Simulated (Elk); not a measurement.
# CeTe2: which magnetic order is lowest

Aim: find out whether CeTe2 carries moments, and which collinear order costs least.

Main program and level: Elk 11.2.3 (patched build); PBE with U = 6.70 eV, J = 0.70 eV on Ce f; all-electron APW+lo, Dirac cores, scalar-relativistic bands.

The database entry behind the starting cell differs from later determinations by our own check (an axis about 1.1 % long against later determinations), so it need not match the best structure at ambient conditions.

## (1) The starting structure

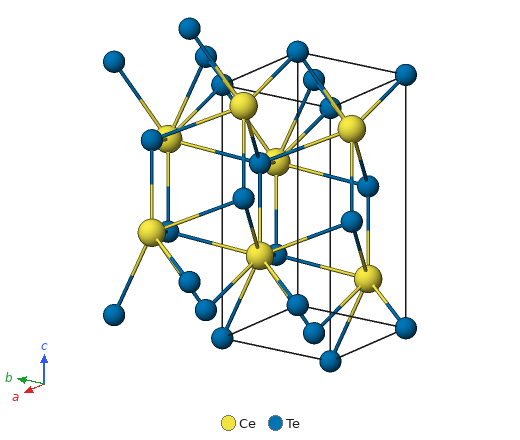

The cell as given, from a free direction (cerium yellow, tellurium blue). 1×2×1 cells are drawn. Some periodic images of atoms are drawn too.

## (2) Order 1, typed as ferro ++

Parallel moments need no larger cell; this start tests for a ferromagnetic state only. A Hubbard term is added for the open shell, at a value in common use.

The last three numbers of an atom's line are a seed field in its sphere. It points against the wanted moment and shrinks by the factor reducebf each loop.

elk.in

```
tasks
  0
  33
  73

xctype
  20

reducebf
  0.6

epsengy
  1e-05

maxscl
  100

rgkmax
  7.0

nempty
  12

swidth
  0.003

lmaxi
  3

spinpol
  .true.

sppath
  './'

avec
  8.54156208331 0.00000000000 0.00000000000
  0.00000000000 8.54156208331 0.00000000000
  0.00000000000 0.00000000000 17.23430225659

atoms
  2
  'Ce.in'
  2
  0.5000000000 0.0000000000 0.2600000000   0.000000 0.000000 -0.075000
  0.0000000000 0.5000000000 0.7400000000   0.000000 0.000000 -0.075000
  'Te.in'
  4
  0.0000000000 0.0000000000 0.0000000000   0.000000 0.000000 0.000000
  0.5000000000 0.5000000000 0.0000000000   0.000000 0.000000 0.000000
  0.5000000000 0.0000000000 0.6250000000   0.000000 0.000000 0.000000
  0.0000000000 0.5000000000 0.3750000000   0.000000 0.000000 0.000000

ngridk
  4 4 2

dft+u
  1 1
  1 3 0.246220 0.025725

plot3d
  0 0 0
  1 0 0
  0 1 0
  0 0 1
  23 23 46
```

On the command line:

```sh
OMP_NUM_THREADS=2 elk
```

Numbers of over 12 decimals in the logs are rounded to 6 here.

The program printed:

```text
Warning(gndstate): core states of species 1 leak from the muffin-tin :   0.1322499205E-03
Warning(gndstate): core states of species 2 leak from the muffin-tin :   0.4023070337E-03
Warning(gndstate): forces or DFT+U at lmaxo under 8 : 6
  [figures from our tests cut]: type lmaxo 8 and lmaxapw 10

--- INFO.OUT ---
┌─────────────────────────┐
│ Elk code version 11.2.3 │
└─────────────────────────┘

All units are atomic (Hartree, Bohr, etc.)

┌─────────────────────────────────────────────────┐
│ Ground-state run starting from atomic densities │
└─────────────────────────────────────────────────┘

Lattice vectors :
   8.541562083       0.000000000       0.000000000
   0.000000000       8.541562083       0.000000000
   0.000000000       0.000000000       17.23430226

Reciprocal lattice vectors :
  0.7356014328       0.000000000       0.000000000
   0.000000000      0.7356014328       0.000000000
   0.000000000       0.000000000      0.3645743943

Unit cell volume      :    1257.385098
Brillouin zone volume :   0.1972746566

Muffin-tin inner radius fraction :   0.1000000000E-01

Nuclei treated as point charges

Species : 1 (Ce)
 parameters loaded from : Ce.in
 name : cerium
 nuclear charge    :   -58.00000000
 electronic charge :    58.00000000
 atomic mass :    255415.8431
 muffin-tin radius :    2.800000000
 number of radial points in muffin-tin :   1393
 inner part over the whole radius :   0.9900370278E-02
 number on inner part of muffin-tin    :    996
 approximate nuclear radius :   0.9281611070E-04
 number of mesh points to nuclear radius :    506
 atomic positions (lattice), magnetic fields (Cartesian) :
  1 :   0.25000000  0.25000000  0.26000000    0.00000000  0.00000000 -0.07500000
  2 :  -0.25000000 -0.25000000 -0.26000000    0.00000000  0.00000000 -0.07500000

Species : 2 (Te)
 parameters loaded from : Te.in
 name : tellurium
 nuclear charge    :   -52.00000000
 electronic charge :    52.00000000
 atomic mass :    232600.5708
 muffin-tin radius :    2.600000000
 number of radial points in muffin-tin :   1193
 inner part over the whole radius :   0.9992174838E-02
 number on inner part of muffin-tin    :    851
 approximate nuclear radius :   0.8944870508E-04
 number of mesh points to nuclear radius :    430
 atomic positions (lattice), magnetic fields (Cartesian) :
  1 :  -0.25000000  0.25000000  0.00000000    0.00000000  0.00000000  0.00000000
  2 :   0.25000000 -0.25000000  0.00000000    0.00000000  0.00000000  0.00000000
  3 :   0.25000000  0.25000000 -0.37500000    0.00000000  0.00000000  0.00000000
  4 :  -0.25000000 -0.25000000  0.37500000    0.00000000  0.00000000  0.00000000

Total number of atoms per unit cell :    6
Total muffin-tin volume :    478.3933517
 ratio of muffin-tin to unit cell volume :   0.3804668533

Spin treatment :
 spin-polarised
 global magnetic field (Cartesian) :    0.000000000       0.000000000       0.000000000
 collinear magnetisation in z-direction

Number of Bravais lattice symmetries :   16
Number of crystal symmetries         :   16
Crystal has inversion symmetry
Real symmetric eigensolver will be used

k-point grid :      4     4     2
k-point offset :    0.000000000       0.000000000       0.000000000
k-point set is reduced with full crystal symmetry group
Total number of k-points :       12

Muffin-tin radius times maximum |G+k| :    7.000000000
 using average radius
Maximum |G+k| for APW functions       :    2.625000000
Maximum (1/2)|G+k|²                   :    3.445312500
Maximum |G| for potential and density :    12.00000000
Constant for pseudocharge density :    8
 order of it for each species :   15  15
 order of it for pair densities of each species (exact exchange by exxq0 0: 15) :   11   9
Radial integration step length :    1

G-vector grid sizes :     35    35    70
Number of G-vectors :    36693

Maximum angular momentum used for
 APW functions            :    8
 outer part of muffin-tin :    6
 inner part of muffin-tin :    3

Total nuclear charge    :   -324.0000000
Total core charge       :    236.0000000
Total valence charge    :    88.00000000
Total excess charge     :    0.000000000
Total electronic charge :    324.0000000

Effective Wigner radius, rₛ :   0.9748659384

Number of empty states         :     72
Total number of valence states :    234
Total number of core states    :    236

Third-order local-orbitals added for an l without core states : T
Total number of local-orbitals :    114

Exchange-correlation functional :     20     0     0
 Perdew-Burke-Ernzerhof, Phys. Rev. Lett. 77, 3865 (1996)
 gradient requirement :    1
 generalised gradient approximation (GGA)

DFT+U calculation
 fully localised limit (FLL)
 see Phys. Rev. B 52, R5467 (1995)
 species : 1 (Ce), l = 3, U =   0.24622000, J =   0.02572500

Smearing type :    3
 Fermi-Dirac
Smearing width :   0.3000000000E-02
Effective electronic temperature (K) :    947.3250744

Mixing type :    3
 Broyden mixing, J. Phys. A: Math. Gen. 17, L317 (1984)

Kohn-Sham potential initialised from atomic data

┌──────────────────────────────┐
│ Self-consistent loop started │
└──────────────────────────────┘

┌─────────────────┐
│ Loop number : 1 │
└─────────────────┘

Energies :
 Fermi                       :     0.197413
 sum of occupied eigenvalues :     -27466.991118288
 electron kinetic            :      47737.192530237
 core electron kinetic       :      46957.634320727
 Coulomb                     :     -91533.591610864
 Coulomb potential           :     -73803.961182240
 nuclear-nuclear             :     -4188.7677594827
 electron-nuclear            :     -100961.41798428
 Hartree                     :      13616.594132902
 Madelung                    :     -54631.611019744
 xc potential                :     -1400.2091836461
 xc effective B-field        :    -0.18494633714497E-02
 external B-field            :      0.000000
 exchange                    :     -1105.2407840528
 correlation                 :     -17.685793083102
 DFT+U                       :     0.20808755166037E-03
 electron entropic           :    -0.22644554805409E-02
 total energy                :     -44919.327714131
 (external B-field energy excluded from total)

Density of states at Fermi energy :    78.81512485
 (states/Hartree/unit cell)

Estimated indirect band gap :   0.1449711568E-02
 from k-point 7 to k-point 10
Estimated direct band gap   :   0.7755494842E-02
 at k-point 2

Charges :
 core                        :    236.0000000
 valence                     :    88.00000000
 interstitial                :    14.00238789
 muffin-tins (core leakage)
  species : 1 (Ce)
   atom 1                    :    54.43262464     (  0.1797091624E-03)
[...]
Coulomb potential           :     -73804.997536457
 nuclear-nuclear             :     -4188.7677594827
 electron-nuclear            :     -100960.84520789
 Hartree                     :      13615.790496158
 Madelung                    :     -54631.323702982
 xc potential                :     -1441.7427800825
 xc effective B-field        :    -0.17853079180478E-02
 external B-field            :      0.000000
 exchange                    :     -1105.2239091372
 correlation                 :     -17.685703301980
 DFT+U                       :     0.61602354523497E-04
 electron entropic           :    -0.22832650917919E-02
 total energy                :     -44877.526185623
 (external B-field energy excluded from total)

Density of states at Fermi energy :    78.89475348
 (states/Hartree/unit cell)

Estimated indirect band gap :   0.3356730916E-03
 from k-point 8 to k-point 2
Estimated direct band gap   :   0.7642603963E-03
 at k-point 8

Charges :
 core                        :    236.0000000
 valence                     :    88.00000000
 interstitial                :    14.01478526
 muffin-tins (core leakage)
  species : 1 (Ce)
   atom 1                    :    54.42333544     (  0.1776251744E-03)
   atom 2                    :    54.42333544     (  0.1776251744E-03)
  species : 2 (Te)
   atom 1                    :    50.32809670     (  0.4122672464E-03)
   atom 2                    :    50.32809670     (  0.4122672464E-03)
   atom 3                    :    50.24117522     (  0.4089825124E-03)
   atom 4                    :    50.24117522     (  0.4089825124E-03)
 total in muffin-tins        :    309.9852147
 total calculated charge     :    323.9980465
 total charge                :    324.0000000
 error                       :   0.1953545639E-02

Moments :
 interstitial                :   0.2207939855
 muffin-tins
  species : 1 (Ce)
   atom 1                    :   0.1729533239
   atom 2                    :   0.1729533239
  species : 2 (Te)
   atom 1                    :  -0.2233241781E-01
   atom 2                    :  -0.2233241781E-01
   atom 3                    :  -0.2466646967E-01
   atom 4                    :  -0.2466646967E-01
 total in muffin-tins        :   0.2519088729
 total moment                :   0.4727028584

RMS change in Kohn-Sham potential (target) :    3.025639504     (  0.1000000000E-05)
Absolute change in total energy (target)   :    41.80152851     (  0.1000000000E-04)

[... loops 3 to 26 left out ...]

┌──────────────────┐
│ Loop number : 27 │
└──────────────────┘

Energies :
 Fermi                       :     0.272521
 sum of occupied eigenvalues :     -27450.775141943
 electron kinetic            :      47773.973650913
 core electron kinetic       :      46963.258697946
 Coulomb                     :     -91567.248128669
 Coulomb potential           :     -73755.239816439
 nuclear-nuclear             :     -4188.7677594827
 electron-nuclear            :     -101078.16560562
 Hartree                     :      13699.685236430
 Madelung                    :     -54689.628220449
 xc potential                :     -1469.4443619743
 xc effective B-field        :    -0.64614520149292E-01
 external B-field            :      0.000000
 exchange                    :     -1107.7953501849
 correlation                 :     -17.709838924866
 DFT+U                       :     0.210078
 electron entropic           :    -0.62889462841254E-03
 total energy                :     -44918.570218236
 (external B-field energy excluded from total)

Density of states at Fermi energy :    16.74130542
 (states/Hartree/unit cell)

Estimated indirect band gap :   0.8380718368E-02
 from k-point 8 to k-point 1
Estimated direct band gap   :   0.1340944446E-01
 at k-point 1

Charges :
 core                        :    236.0000000
 valence                     :    88.00000000
 interstitial                :    12.86282822
 muffin-tins (core leakage)
  species : 1 (Ce)
   atom 1                    :    55.55830972     (  0.1322499176E-03)
   atom 2                    :    55.55830972     (  0.1322499176E-03)
  species : 2 (Te)
   atom 1                    :    49.99059518     (  0.4016561831E-03)
   atom 2                    :    49.99059518     (  0.4016561831E-03)
   atom 3                    :    50.01968099     (  0.4023070376E-03)
   atom 4                    :    50.01968099     (  0.4023070376E-03)
 total in muffin-tins        :    311.1371718
 total calculated charge     :    323.9981483
 total charge                :    324.0000000
 error                       :   0.1851708884E-02

Moments :
 interstitial                :  -0.4975284216E-01
 muffin-tins
  species : 1 (Ce)
   atom 1                    :   -1.003344958
   atom 2                    :   -1.003344958
  species : 2 (Te)
   atom 1                    :   0.1090862611E-01
   atom 2                    :   0.1090862611E-01
   atom 3                    :   0.1559816534E-01
   atom 4                    :   0.1559816534E-01
 total in muffin-tins        :   -1.953676333
 total moment                :   -2.003429175

RMS change in Kohn-Sham potential (target) :   0.6532551462E-07 (  0.1000000000E-05)
Absolute change in total energy (target)   :   0.4649664334E-05 (  0.1000000000E-04)

Convergence targets achieved

┌──────────────────┐
│ Loop number : 28 │
└──────────────────┘

Energies :
 Fermi                       :     0.272521
 sum of occupied eigenvalues :     -27450.775143605
 electron kinetic            :      47773.973653633
 core electron kinetic       :      46963.258700319
 Coulomb                     :     -91567.248132584
 Coulomb potential           :     -73755.239821160
 nuclear-nuclear             :     -4188.7677594827
 electron-nuclear            :     -101078.16560862
 Hartree                     :      13699.685235523
 Madelung                    :     -54689.628222004
 xc potential                :     -1469.4443615762
 xc effective B-field        :    -0.64614543856230E-01
 external B-field            :      0.000000
 exchange                    :     -1107.7953502402
 correlation                 :     -17.709838922948
 DFT+U                       :     0.210078
 electron entropic           :    -0.62889410840383E-03
 total energy                :     -44918.570219492
 (external B-field energy excluded from total)

Density of states at Fermi energy :    16.74131618
 (states/Hartree/unit cell)

Estimated indirect band gap :   0.8380497991E-02
 from k-point 8 to k-point 1
Estimated direct band gap   :   0.1340931983E-01
 at k-point 1

Charges :
 core                        :    236.0000000
 valence                     :    88.00000000
 interstitial                :    12.86282822
 muffin-tins (core leakage)
  species : 1 (Ce)
   atom 1                    :    55.55830976     (  0.1322499205E-03)
   atom 2                    :    55.55830976     (  0.1322499205E-03)
  species : 2 (Te)
   atom 1                    :    49.99059509     (  0.4016561805E-03)
   atom 2                    :    49.99059509     (  0.4016561805E-03)
   atom 3                    :    50.01968104     (  0.4023070337E-03)
   atom 4                    :    50.01968104     (  0.4023070337E-03)
 total in muffin-tins        :    311.1371718
 total calculated charge     :    323.9981483
 total charge                :    324.0000000
 error                       :   0.1851708877E-02

Moments :
 interstitial                :  -0.4975544072E-01
 muffin-tins
  species : 1 (Ce)
   atom 1                    :   -1.003346428
   atom 2                    :   -1.003346428
  species : 2 (Te)
   atom 1                    :   0.1090925532E-01
   atom 2                    :   0.1090925532E-01
   atom 3                    :   0.1560014718E-01
   atom 4                    :   0.1560014718E-01
 total in muffin-tins        :   -1.953674050
 total moment                :   -2.003429491

┌──────────────────────────────┐
│ Self-consistent loop stopped │
└──────────────────────────────┘

Warning : core states of species 1 leak from the muffin-tin :   0.1322499205E-03

Warning : core states of species 2 leak from the muffin-tin :   0.4023070337E-03

Warning : forces or DFT+U at lmaxo under 8 : 6

Wrote STATE.OUT
```

The job ended after 11 min (2 threads of Arm Neoverse V2, shared host; peak memory 0.52 GiB; 21 min of CPU time).

Spin moment in the muffin-tin sphere by atom:

```
atom  spin moment in the muffin-tin sphere (μB)
 Ce1                                      -1.00
 Ce2                                      -1.00
 Te3                                       0.01
 Te4                                       0.01
 Te5                                       0.02
 Te6                                       0.02
```

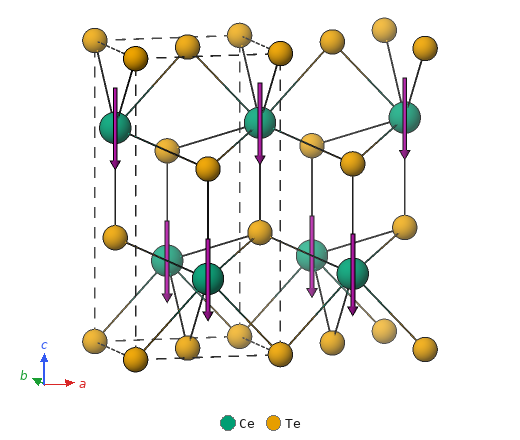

Spin moment in the muffin-tin sphere as arrows, the longest 1.00 μB. Up and down stand for the sign. Arrows give size and sign along the axis of quantisation, drawn up and down the page. 2×1×1 cells are drawn. Some periodic images of atoms are drawn too.

Read from the output:

```
density of states at the Fermi level : 0.6152 states/eV/cell
moment between the spheres           : -0.04976 μB
magnetization                        : -2.003 μB
final state                          : ferromagnetic
```

The seeded moments ended reversed as a whole, which leaves the pattern as it was.

After 28 cycles the largest moment stands at 1.00 μB.

(Part 1 of 2 ends here.)

[Logs and program files are shortened in this print: banners, set-up blocks, solver, clock and traceback lines can be left out without a mark of their own.]

[Logs are printed without paths, hosts, clocks, repeated set-up lines and the standing remarks that a program may print on its own settings, such as how far it seeks lower states.]

[Hosts, paths, dates, database ids (printed as entryN), source tags and the programs' standing remarks are cut or masked in the printed files.]

[Where a cell is said to come from a database of computed structures, the database is the Materials Project.]
